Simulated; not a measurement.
# The substitutional impurity Nb_Si in SiC (P6_3mc) at charge +1

Wanted: the geometry of Nb_Si at charge +1 in SiC (P6_3mc), and the states that it brings. We take a cell of 108 host atoms with 1 Si taken out and 1 Nb put in.

Calculated with an electronic-structure code; plane-wave PAW DFT, r2SCAN; relaxation and single points of a defect supercell at fixed charge in a uniform background.

## Step 1: Starting point

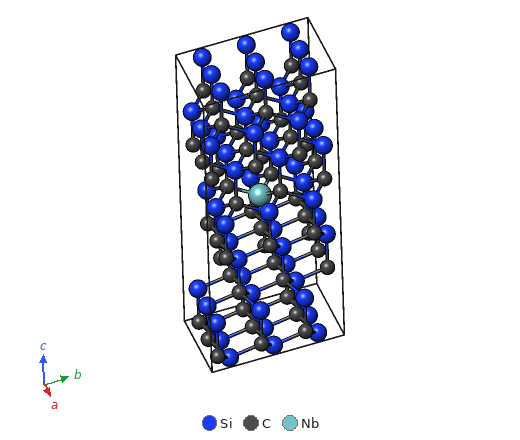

The cell as given, slightly off an axis (silicon blue, carbon dark grey, niobium teal). Some periodic images of atoms are drawn too.

The cell holds 108 atoms: 53 Si, 54 C and 1 Nb. Its edges and angles: a = 9.236 Å, b = 9.236 Å, c = 15.108 Å, α = 90.0°, β = 90.0°, γ = 120.0°. It derives from SiC (space group P6_3mc). Nearest the centre at fractional (0.667, 0.667, 0.500): Nb101 at 0.00 Å, C71 at 1.89 Å, C107 at 1.89 Å, C59 at 1.89 Å, C104 at 1.89 Å, Si77 at 3.08 Å, Si53 at 3.08 Å, Si5 at 3.08 Å. The cell carries charge +1.

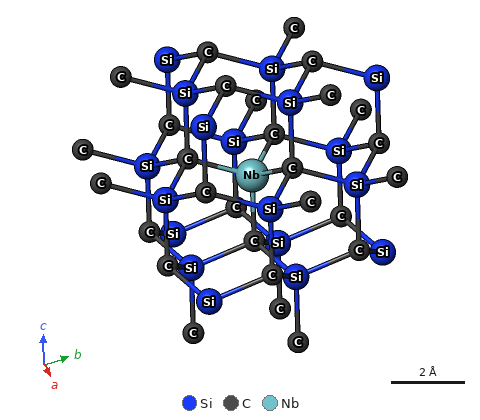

The atoms within 5 Å of the centre.

The host's dielectric constants go in as inputs: (7.09, 7.09, 7.35) for the electrons alone, (10.43, 10.43, 10.95) with the ions, computed on the host (DFPT, PBEsol, on the r2SCAN cell), and a cell off the functional's own equilibrium shifts the ionic part.

The cell's shortest repeat is 9.2 Å.

## Step 2: Relaxation, r2SCAN

Random displacements of about 0.05 Å break the site symmetry at the start, so that the relaxation can reach a distorted minimum if there is one. Forces are taken at one point at (¼, ¼, ¼). The cell holds 1 electron fewer than the neutral one, with a uniform background that keeps it neutral on the whole.

qp1.relax/input.yaml reads:

```yaml
crystal:
  lattice:
    - [9.23599493, 0.0, 0.0]
    - [-4.61799746, 7.99860624, 0.0]
    - [0.0, 0.0, 15.1078644]
  atoms:
    - { symbol: Si, position: [0.11111111, 0.22222222, 0.8329854] }
    - { symbol: Si, position: [0.22222222, 0.11111111, 0.3329854] }
[... 2 atom lines left out ...]
    - { symbol: Si, position: [0.0, 0.0, 0.49972248] }
[... 2 atom lines left out ...]
    - { symbol: C, position: [0.0, 0.0, 0.37436694] }
[... 2 atom lines left out ...]
    - { symbol: C, position: [0.22222222, 0.11111111, 0.54152848] }
[... 2 atom lines left out ...]
    - { symbol: Si, position: [0.22222222, 0.44444444, 0.3329854] }
    - { symbol: Si, position: [0.22222222, 0.44444444, 0.66650102] }
[... 7 atom lines left out ...]
    - { symbol: C, position: [0.22222222, 0.44444444, 0.54152848] }
[... 5 atom lines left out ...]
    - { symbol: Si, position: [0.0, 0.66666667, 0.49972248] }
[... 2 atom lines left out ...]
    - { symbol: C, position: [0.0, 0.66666667, 0.37436694] }
    - { symbol: C, position: [0.11111111, 0.88888889, 0.70799668] }
[... 1 atom line left out ...]
    - { symbol: C, position: [0.22222222, 0.77777778, 0.54152848] }
[... 5 atom lines left out ...]
    - { symbol: Si, position: [0.33333333, 0.0, 0.49972248] }
[... 3 atom lines left out ...]
    - { symbol: C, position: [0.44444444, 0.22222222, 0.70799668] }
[... 1 atom line left out ...]
    - { symbol: C, position: [0.55555556, 0.11111111, 0.54152848] }
[... 2 atom lines left out ...]
    - { symbol: Si, position: [0.55555556, 0.44444444, 0.3329854] }
    - { symbol: Si, position: [0.55555556, 0.44444444, 0.66650102] }
[... 1 atom line left out ...]
    - { symbol: Si, position: [0.33333333, 0.33333333, 0.49972248] }
[... 2 atom lines left out ...]
    - { symbol: C, position: [0.33333333, 0.33333333, 0.37436694] }
    - { symbol: C, position: [0.44444444, 0.55555556, 0.70799668] }
    - { symbol: C, position: [0.55555556, 0.44444444, 0.20799668] }
    - { symbol: C, position: [0.55555556, 0.44444444, 0.54152848] }
[... 2 atom lines left out ...]
    - { symbol: Si, position: [0.55555556, 0.77777778, 0.3329854] }
    - { symbol: Si, position: [0.55555556, 0.77777778, 0.66650102] }
[... 1 atom line left out ...]
    - { symbol: Si, position: [0.33333333, 0.66666667, 0.49972248] }
[... 2 atom lines left out ...]
    - { symbol: C, position: [0.33333333, 0.66666667, 0.37436694] }
    - { symbol: C, position: [0.44444444, 0.88888889, 0.70799668] }
    - { symbol: C, position: [0.55555556, 0.77777778, 0.20799668] }
    - { symbol: C, position: [0.55555556, 0.77777778, 0.54152848] }
[... 2 atom lines left out ...]
    - { symbol: Si, position: [0.88888889, 0.11111111, 0.3329854] }
    - { symbol: Si, position: [0.88888889, 0.11111111, 0.66650102] }
[... 1 atom line left out ...]
    - { symbol: Si, position: [0.66666667, 0.0, 0.49972248] }
[... 2 atom lines left out ...]
    - { symbol: C, position: [0.66666667, 0.0, 0.37436694] }
[... 2 atom lines left out ...]
    - { symbol: C, position: [0.88888889, 0.11111111, 0.54152848] }
[... 2 atom lines left out ...]
    - { symbol: Si, position: [0.88888889, 0.44444444, 0.3329854] }
    - { symbol: Si, position: [0.88888889, 0.44444444, 0.66650102] }
[... 1 atom line left out ...]
    - { symbol: Si, position: [0.66666667, 0.33333333, 0.49972248] }
[... 2 atom lines left out ...]
    - { symbol: C, position: [0.66666667, 0.33333333, 0.37436694] }
    - { symbol: C, position: [0.77777778, 0.55555556, 0.70799668] }
[... 1 atom line left out ...]
    - { symbol: C, position: [0.88888889, 0.44444444, 0.54152848] }
[... 2 atom lines left out ...]
    - { symbol: Si, position: [0.88888889, 0.77777778, 0.3329854] }
    - { symbol: Si, position: [0.88888889, 0.77777778, 0.66650102] }
[... 1 atom line left out ...]
    - { symbol: Nb, position: [0.66666667, 0.66666667, 0.49972248] }
[... 2 atom lines left out ...]
    - { symbol: C, position: [0.66666667, 0.66666667, 0.37436694] }
    - { symbol: C, position: [0.77777778, 0.88888889, 0.70799668] }
    - { symbol: C, position: [0.88888889, 0.77777778, 0.20799668] }
    - { symbol: C, position: [0.88888889, 0.77777778, 0.54152848] }
    - { symbol: C, position: [0.77777778, 0.88888889, 0.04152848] }
  host:
    repeats: [3, 3, 1]
    atoms:
      - { symbol: Si, position: [0.33333333, 0.66666667, 0.8329854] }
      - { symbol: Si, position: [0.66666667, 0.33333333, 0.3329854] }
      # ... 10 more atoms of the perfect host
total_charge: 1
basis:
  ecutwfc: 500
  xc_grid: 2
hamiltonian:
  xc: r2scan
  pseudopotentials: { kind: paw, paw: { folder: soft_1 } }
kpoints:
  mp_grid: { grid: [1, 1, 1], shift: [0.25, 0.25, 0.25] }
scf:
  occupations: { method: fixed }
  max_iter: 100
output:
  forces: true
  charged_corrections:
    epsilon: [7.09, 7.09, 7.35]
    static_epsilon: [10.43, 10.43, 10.95]
    defect_position: [0.666667, 0.666667, 0.499722]
relax:
  f_tol: 0.02
  max_steps: 80
  random_displacement: { amplitude: 0.05, seed: 8704 }
checkpoint:
  write: "../qp1.relax.run"
  compress: false
  write_wavefunctions: true
  write_every: 100000
```

Launch:

```bash
dft run input.yaml --threads 4 --pin off --max-ram 15073MiB --backend cpu --events-out ev --progress --plain --runs-dir out
```

Numbers of over 12 decimals in the logs are rounded to 6 here.

What it wrote:

```text
[... repeated set-up lines and file paths are left out, and long positions are rounded to six places ...]
Engine: dft, aarch64-unknown-linux-gnu
Pseudopotentials: kind: paw
Pseudopotential: Si, paw, valence charge 4, recommended cutoff 500 eV (meta_gga), soft_1/Si.paw
Pseudopotential: C, paw, valence charge 4, recommended cutoff 500 eV (meta_gga), soft_1/C.paw
Pseudopotential: Nb, paw, valence charge 13, recommended cutoff 500 eV (meta_gga), soft_1/Nb.paw
Functional definition: r2SCAN
  parameter k0 = 0.174
  parameter k1 = 0.065
  parameter a1 = 4.9479
  exchange = r2scan_x(k0 = k0, k1 = k1, a1 = a1)
  correlation = r2scan_c
Crystal: 108 atoms, lattice volume = 1116.095 Å³
Basis set: ecut = 500 eV, 28399 PW (Γ), exchange–correlation on 144×144×240 points (8 copies of the dense FFT grid, shifted against one another)
Bands: 328, of which v1, the nominal top of the filled ones, is band 220 counted from 1 (219 counted from 0)
Symmetry: 1 space group operations
k-points: 1
Non-local potential: Si, projectors of the file, l = 0: 2, l = 1: 2, l = 2: 1
Non-local potential: C, projectors of the file, l = 0: 2, l = 1: 2, l = 2: 1
Non-local potential: Nb, projectors of the file, l = 0: 3, l = 1: 2, l = 2: 2, l = 3: 1
PAW form: soft (Blöchl's): semilocal exchange-correlation on the pseudo side does not see the compensation charge
PAW frozen core: Si, regenerated for the run's functional (the file was generated under x = pbe(κ = 0.804, μ = 0.219515), c = pbe(β = 0.066725))
PAW frozen core: C, regenerated for the run's functional (the file was generated under x = pbe(κ = 0.804, μ = 0.219515), c = pbe(β = 0.066725))
PAW frozen core: Nb, regenerated for the run's functional (the file was generated under x = pbe(κ = 0.804, μ = 0.219515), c = pbe(β = 0.066725))
PAW one-centre angular grid: Si, 302 points (default); XC on 160 Gauss nodes
PAW one-centre angular grid: C, 302 points (default); XC on 219 of its mesh's 2255 points in the sphere
PAW one-centre angular grid: Nb, 590 points (default); XC on 160 Gauss nodes
Initial density: superposition of atomic densities (chi_scale 0.1, normalization cell, long waves kept (reshape's long-wave potential 0.34 eV rms))
Initial wavefunctions: pseudopotential atomic-orbital guess
Functional: x = r2scan, c = r2scan; τ floored in thin density (d = 2e-4 eV/Å³)
SCF iter   1: F=—  HF=-52124.725879 eV  |F-HF|=—  |Δ(HF+E_count)|=         —  Δρ=1.35e-1  dr2=2.49e2  dr2_τ=2.82e1  ethr=3.10e-3  ⟨swp⟩=5.0  Hψ=1117  notcnv=0  defer=106
preconditioner: auto → Resta (q_TF=auto, 2.336 Å⁻¹)  ε∞=3.9  [insulator: Δε(μ)=2.742 eV  Ē_g=13.499 eV  n_scr=244 (ndim 8)  ℏωp=23.1 eV  f_vac=0.000  ε∞_Penn≈3.9]
SCF iter   2: F=—  HF=-52062.171357 eV  |F-HF|=—  |Δ(HF+E_count)|=    6.26e1  Δρ=4.93e-2  dr2=2.63e1  dr2_τ=3.10e0  ethr=3.10e-3  ⟨swp⟩=3.0  Hψ=680  notcnv=0  defer=106
SCF iter   3: F=—  HF=-52063.531193 eV  |F-HF|=—  |Δ(HF+E_count)|=    1.36e0  Δρ=1.95e-2  dr2=3.14e0  dr2_τ=2.06e-1  ethr=3.10e-3  ⟨swp⟩=3.0  Hψ=772  notcnv=0  defer=104
SCF iter   4: F=—  HF=-52064.091385 eV  |F-HF|=—  |Δ(HF+E_count)|=   5.60e-1  Δρ=6.10e-3  dr2=7.64e-1  dr2_τ=1.21e-1  ethr=7.14e-4  ⟨swp⟩=4.0  Hψ=451  notcnv=0  defer=106
SCF iter   5: F=—  HF=-52064.001039 eV  |F-HF|=—  |Δ(HF+E_count)|=   9.03e-2  Δρ=1.15e-3  dr2=9.65e-3  dr2_τ=1.23e-3  ethr=1.74e-4  ⟨swp⟩=4.0  Hψ=451  notcnv=0  defer=106
SCF iter   6: F=—  HF=-52064.003294 eV  |F-HF|=—  |Δ(HF+E_count)|=   2.26e-3  Δρ=2.85e-4  dr2=1.13e-3  dr2_τ=7.17e-5  ethr=2.19e-6  ⟨swp⟩=2.0  Hψ=492  notcnv=0  defer=106
SCF iter   7: F=—  HF=-52064.003491 eV  |F-HF|=—  |Δ(HF+E_count)|=   1.96e-4  Δρ=7.22e-5  dr2=5.90e-5  dr2_τ=4.92e-6  ethr=2.57e-7  ⟨swp⟩=3.0  Hψ=574  notcnv=0  defer=106
SCF iter   8: F=-52064.003489 eV  HF=-52064.003490 eV  |F-HF|=1.69e-6  |Δ(HF+E_count)|=   4.34e-7  Δρ=1.70e-5  dr2=4.04e-6  dr2_τ=3.63e-7  ethr=2.27e-9  ⟨swp⟩=5.0  Hψ=1080  notcnv=0
SCF 1 converged in 8 iterations: F = -52064.003489 eV  dr2 = 4.04e-6
  greatest PAW one-centre occupation: 1.001 electrons in one spin orbital (limit 2), on the Nb atom at site 100 (counted from 0), in its partial waves of l = 0
relax step   1: F+E_penalty+E_count = -52064.00348853 eV  Δ(F+E_penalty+E_count) = +0.000e0 eV  max|allowed force component| = 4.101e0 eV/Å  Δτ_max = 0.0000 Å  (8 SCF iters, dr2 threshold 1.00e-5 eV, accepted)
[... the SCF cycles and remarks between the steps are left out from here to the last step ...]
relax step   2: F+E_penalty+E_count = -52067.86160254 eV  Δ(F+E_penalty+E_count) = -3.858e0 eV  max|allowed force component| = 1.092e0 eV/Å  Δτ_max = 0.1326 Å  (6 SCF iters, dr2 threshold 1.00e-4 eV, accepted)
relax step   3: F+E_penalty+E_count = -52068.59396806 eV  Δ(F+E_penalty+E_count) = -7.324e-1 eV  max|allowed force component| = 4.223e-1 eV/Å  Δτ_max = 0.0558 Å  (5 SCF iters, dr2 threshold 7.45e-5 eV, accepted)
relax step   4: F+E_penalty+E_count = -52068.60026310 eV  Δ(F+E_penalty+E_count) = -6.295e-3 eV  max|allowed force component| = 2.752e-1 eV/Å  Δτ_max = 0.0354 Å  (5 SCF iters, dr2 threshold 1.26e-5 eV, accepted)
relax step   5: F+E_penalty+E_count = -52068.61331185 eV  Δ(F+E_penalty+E_count) = -1.305e-2 eV  max|allowed force component| = 3.190e-2 eV/Å  Δτ_max = 0.0134 Å  (5 SCF iters, dr2 threshold 1.13e-5 eV, accepted)
SCF iter   1: F=—  HF=-52068.614114 eV  |F-HF|=—  |Δ(HF+E_count)|=         —  Δρ=1.49e-4  dr2=2.60e-4  dr2_τ=3.22e-4  ethr=1.01e-6  ⟨swp⟩=5.0  Hψ=624  notcnv=0  defer=106
SCF iter   2: F=—  HF=-52068.614167 eV  |F-HF|=—  |Δ(HF+E_count)|=   5.30e-5  Δρ=8.14e-5  dr2=6.33e-5  dr2_τ=2.29e-6  ethr=5.90e-8  ⟨swp⟩=2.0  Hψ=549  notcnv=0  defer=106
SCF iter   3: F=—  HF=-52068.613697 eV  |F-HF|=—  |Δ(HF+E_count)|=   4.70e-4  Δρ=2.83e-5  dr2=1.49e-5  dr2_τ=2.51e-6  ethr=1.44e-8  ⟨swp⟩=2.0  Hψ=444  notcnv=0  defer=105
SCF iter   4: F=—  HF=-52068.613695 eV  |F-HF|=—  |Δ(HF+E_count)|=   1.61e-6  Δρ=7.66e-6  dr2=5.28e-7  dr2_τ=4.99e-8  ethr=3.39e-9  ⟨swp⟩=2.0  Hψ=444  notcnv=0  defer=105
SCF iter   5: F=-52068.613696 eV  HF=-52068.613696 eV  |F-HF|=1.20e-8  |Δ(HF+E_count)|=   1.72e-7  Δρ=2.11e-6  dr2=3.77e-8  dr2_τ=2.99e-9  ethr=2.27e-11  ⟨swp⟩=4.0  Hψ=941  notcnv=0
SCF 6 converged in 5 iterations: F = -52068.613696 eV  dr2 = 3.77e-8
relax step   6: F+E_penalty+E_count = -52068.61369565 eV  Δ(F+E_penalty+E_count) = -3.838e-4 eV  max|allowed force component| = 7.517e-3 eV/Å  Δτ_max = 0.0016 Å  (5 SCF iters, accepted)
NSCF: frozen V_eff on 1 k-points
the band table was solved once a step of the walk had ended and its energy, with any forces and stress, was formed, with the checks that follow a solve (1725 applications of the Hamiltonian). They found nothing against the state; [...]
iter 1 solved again at ethr=8.58e-12 eV; its pass at ethr=3.10e-3 eV (dr2=3.78e-8 eV) is discarded
SCF iter   1: F=—  HF=-52068.613696 eV  |F-HF|=—  |Δ(HF+E_count)|=         —  Δρ=2.12e-6  dr2=3.77e-8  dr2_τ=2.99e-9  ethr=8.58e-12  ⟨swp⟩=1.0  Hψ=913  notcnv=0
SCF iter   2: F=-52068.613696 eV  HF=-52068.613696 eV  |F-HF|=7.68e-9  |Δ(HF+E_count)|=   1.06e-8  Δρ=1.26e-6  dr2=1.25e-8  dr2_τ=3.93e-10  ethr=8.58e-12  ⟨swp⟩=3.0  Hψ=737  notcnv=0
SCF 7 converged in 2 iterations: F = -52068.613696 eV  dr2 = 1.25e-8
NSCF: frozen V_eff on 1 k-points
the band table was solved once a step of the walk had ended and its energy, with any forces and stress, was formed, with the checks that follow a solve (1056 applications of the Hamiltonian). They found nothing against the state; [...]
SCF converged after 2 iterations
Free energy (F): -52068.613696 eV
Harris-Foulkes:  -52068.613696 eV  (|F-HF|=7.68e-9)
Internal energy: -52068.613696 eV  (E = F + TS)
E sigma→0 (E₀):  -52068.613696 eV
Fermi energy:    9.277320 eV
--- Per-component energies (eV) ---
  E_band       = 1225.088437
  E_kinetic    = 7536.995358
  E_local      = -6394.187748  (includes V_loc(G=0)·N_el)
  E_nonlocal   = 2450.618179
  E_hartree    = 2235.512518
  E_xc         = -5577.963445
  E_vxc        = -6523.175476  (∫ρ·V_xc dr)
  E_paw        = -36055.365798  (= ΣΔE_a)
  E_vpaw       = -623.184321  (= ΣTr[D̂ρ^β])
  E_aug_tail   = 0.000804  (compensation charges beyond the density's cutoff)
  E_vtau       = 306.996365  (kinetic-family band-sum trace: ∫τ·v_τ [+ j·A + Jᵃ·Aᵃ] dr)
  E_ewald      = -16258.642390
  E_core_change = -5.581174  (= ΣΔE_core)
  E_smearing   = -0.000000  (= −TS)
  E_closure    = -0.000000  (closes the sum)
  E_deformation_potential = 18.277230  (in the stress; not in F)
  Σ components = -52068.613696   (vs F -52068.613696, Δ=0.00e0)
--- Forces (eV/Å), atoms counted from 1 ---
  atom   1  Si    -0.00037585     0.00156833    -0.00042284
  atom   2  Si    -0.00225970    -0.00096538    -0.00020434
  [... 2 atoms left out ...]
  atom   5  Si    -0.00281692     0.00026640    -0.00152925
  [... 47 atoms left out ...]
  atom  53  Si    -0.00259668    -0.00277426    -0.00246440
  [... 5 atoms left out ...]
  atom  59  C      0.00146090    -0.00006144    -0.00123170
  [... 5 atoms left out ...]
  atom  65  Si    -0.00150194     0.00128067     0.00490499
  [... 5 atoms left out ...]
  atom  71  C     -0.00016018     0.00530032    -0.00367341
  [... 5 atoms left out ...]
  atom  77  Si     0.00052864    -0.00594206     0.00509131
  [... 11 atoms left out ...]
  atom  89  Si     0.00034895    -0.00056553    -0.00038322
  [... 11 atoms left out ...]
  atom 101  Nb    -0.00258085    -0.00348302     0.00064371
  [... 2 atoms left out ...]
  atom 104  C      0.00541386     0.00694367     0.00005806
  [... 2 atoms left out ...]
  atom 107  C      0.00217031    -0.00180833    -0.00462972
  [... 1 atom left out ...]
  max |Σ_I F_I| component: 6.24e-2 eV/Å
--- Charged-cell corrections in eV (Makov–Payne, q = +1.000 e, ε = [10.430, 10.430, 10.950]) ---
  F (periodic)     = -52068.613696  (uncorrected; the corrections below are reported, never added to it)
  E_corr1          = +0.166523  (monopole, q²α_M/2ε̄L, of the cell on which ε is isotropic)
  F Makov-Payne    = -52068.447173  (F + E_corr1; no measured alignment; for a localised charge, not one spread in a band: unchecked)
  no potential alignment in this run, which stands beside a crystal: run the host's input off dft write-host-input, and read the two finished runs by dft place-levels (neither reads a slab, a wire or a sheet, whose cell leaves a vacuum)
--- Band table (eV) ---
  k-point 0: bands = ["-46.9306", "-22.5053", "-22.4604", "-22.4440", [... 320 left out ...] "18.2426", "18.2754", "18.3050", "18.3401"]
--- Relaxed structure (6 steps of the walk, 6 accepted, 0 SCFs on fresh bases) ---
  F+E_penalty+E_count = -52068.61369565 eV   max|allowed force component| = 7.517e-3 eV/Å
  atoms:
    - { symbol: Si, position: [0.111635, 0.221500, 0.833522] }
    - { symbol: Si, position: [0.222267, 0.110905, 0.332312] }
    [... 2 atoms left out ...]
    - { symbol: Si, position: [0.003268, 0.003353, 0.499696] }
    [... 47 atoms left out ...]
    - { symbol: Si, position: [0.329822, 0.329913, 0.499711] }
    [... 5 atoms left out ...]
    - { symbol: C, position: [0.550934, 0.431464, 0.545187] }
    [... 5 atoms left out ...]
    - { symbol: Si, position: [0.328535, 0.666130, 0.499353] }
    [... 5 atoms left out ...]
    - { symbol: C, position: [0.547259, 0.785878, 0.545191] }
    [... 5 atoms left out ...]
    - { symbol: Si, position: [0.667051, 0.004647, 0.499355] }
    [... 11 atoms left out ...]
    - { symbol: Si, position: [0.667726, 0.330787, 0.499619] }
    [... 11 atoms left out ...]
    - { symbol: Nb, position: [0.664789, 0.668209, 0.498199] }
    [... 2 atoms left out ...]
    - { symbol: C, position: [0.666099, 0.667264, 0.365504] }
    [... 2 atoms left out ...]
    - { symbol: C, position: [0.901695, 0.782256, 0.545122] }
    [... 1 atom left out ...]
```

It took 3.4 min on 4 threads of Arm Neoverse V1, shared host; peak memory 3.1 GiB; 13 min of CPU time.

The steps of the relaxation:

```
step  energy less that of the first step (eV)  largest force component (eV/Å)
   1                                   0.0000                          4.1008
   2                                  -3.8581                          1.0916
   3                                  -4.5905                          0.4223
   4                                  -4.5968                          0.2752
   5                                  -4.6098                          0.0319
   6                                  -4.6102                          0.0075
```

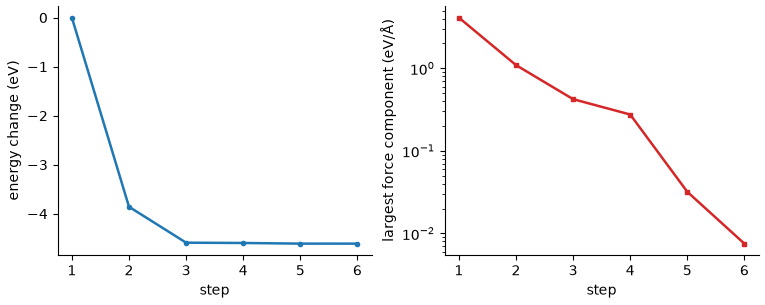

Energy and largest force along the relaxation.

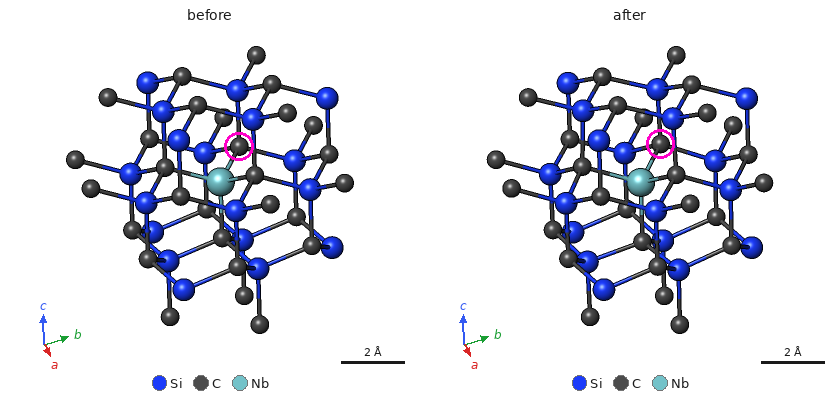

Before and after: the atoms that start within 5 Å of the centre. C71, which moves most, is ringed if it is among them.

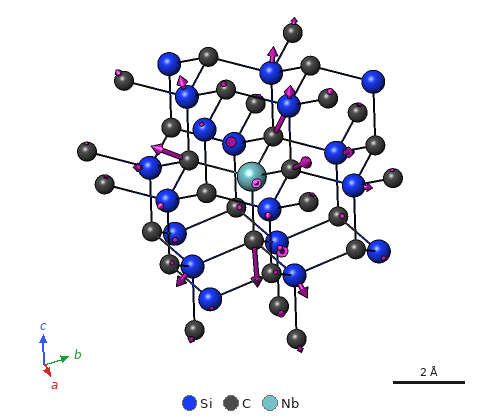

Displacements in the relaxation from the typed sites near the centre, exaggerated, the mean shift taken out; the longest in the cell stands for 0.14 Å.

The atoms that moved most (Å, from the sites as typed, ahead of the random displacement, the mean shift of all atoms taken out):

```
atom      dx      dy      dz  length
 C71  -0.117   0.067   0.052   0.145
C104  -0.011   0.007  -0.137   0.138
 C59   0.014  -0.101   0.052   0.115
C107   0.095   0.038   0.051   0.114
Si62  -0.041   0.024  -0.047   0.066
Si98   0.028   0.022  -0.043   0.056
Si50  -0.005  -0.035  -0.043   0.055
Si63  -0.016   0.009   0.052   0.055
```

The largest force component ends at 0.0075 eV/Å, within the tolerance of 0.02 eV/Å. The energy fell by 4.61 eV, counted from the randomly displaced start.

Neighbours of Nb101 at the end:

```
atom  distance (Å)
C104         2.005
 C71         2.011
 C59         2.023
C107         2.024
Si65         3.096
Si77         3.097
Si62         3.109
Si53         3.109
 Si5         3.111
Si50         3.126
Si98         3.127
Si89         3.130
Si29         3.131
Si63         3.140
Si51         3.161
Si99         3.161
```

(Continued in part 2 of 2.)

[Logs are printed without paths, hosts, clocks, repeated set-up lines and the standing remarks that a program may print on its own settings, such as how far it seeks lower states.]

[Hosts, paths, dates, database ids (printed as entryN), source tags and the programs' standing remarks are cut or masked in the printed files.]

[A defect's name tells the site on which it was built; relaxed atoms can leave that site.]

[For some hosts the program warned that the k-mesh of the response run may be too coarse for force constants and the static dielectric constant; such warnings are not shown here.]
